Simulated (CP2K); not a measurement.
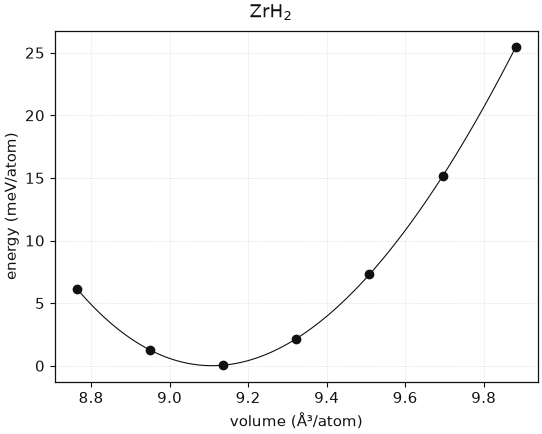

The picture above shows the energy against volume for ZrH₂, space group Fm-3m (No. 225).

The given structure:
```xyz
3
Lattice="3.4072 0.0000 0.0000 1.7036 2.9507 0.0000 1.7036 0.9836 2.7819" Properties=species:S:1:pos:R:3 pbc="T T T"
Zr    0.0000    0.0000    0.0000
H     1.7036    0.9836    0.6955
H     5.1107    2.9507    2.0865
```

Method: DFT in Gaussian orbitals with a plane-wave density, no spin polarisation; energies at scaled volumes of the given cell, shape and fractions fixed, counted from the fit's minimum, third-order Birch-Murnaghan fit (CP2K 2026.2). Level: PBEsol.

k mesh 10×10×10; occupations Fermi–Dirac; smearing width 0.05 eV; potentials GTH PBE with UZH TZVP basis; density cutoff 7483 eV; program settings ngrids 4, basis sets Zr TZVP-MOLOPT-PBE-GTH-q12, basis sets H TZVP-MOLOPT-PBE-GTH-q1, cutoff ry 550 Ry, rel cutoff ry 60 Ry.

From this curve and the settings, what does the calculation give for the pressure at the same points?

The pressure falls from 5.91 GPa at volume 8.7633 Å³/atom to −9.86 GPa at 9.8820 Å³/atom, and changes sign near 9.11 Å³/atom.

```json
{"volume (Å³/atom)": "8.7633", "pressure (GPa)": "5.91"}
{"volume (Å³/atom)": "8.9498", "pressure (GPa)": "2.57"}
{"volume (Å³/atom)": "9.1362", "pressure (GPa)": "-0.44"}
{"volume (Å³/atom)": "9.3227", "pressure (GPa)": "-3.17"}
{"volume (Å³/atom)": "9.5091", "pressure (GPa)": "-5.63"}
{"volume (Å³/atom)": "9.6956", "pressure (GPa)": "-7.85"}
{"volume (Å³/atom)": "9.8820", "pressure (GPa)": "-9.86"}
```

The PBEsol equation of state behind this (3 atoms in its input) took 17 min of wall time on one thread of Intel Xeon Platinum 8375C (Ice Lake). The host was shared with other jobs.
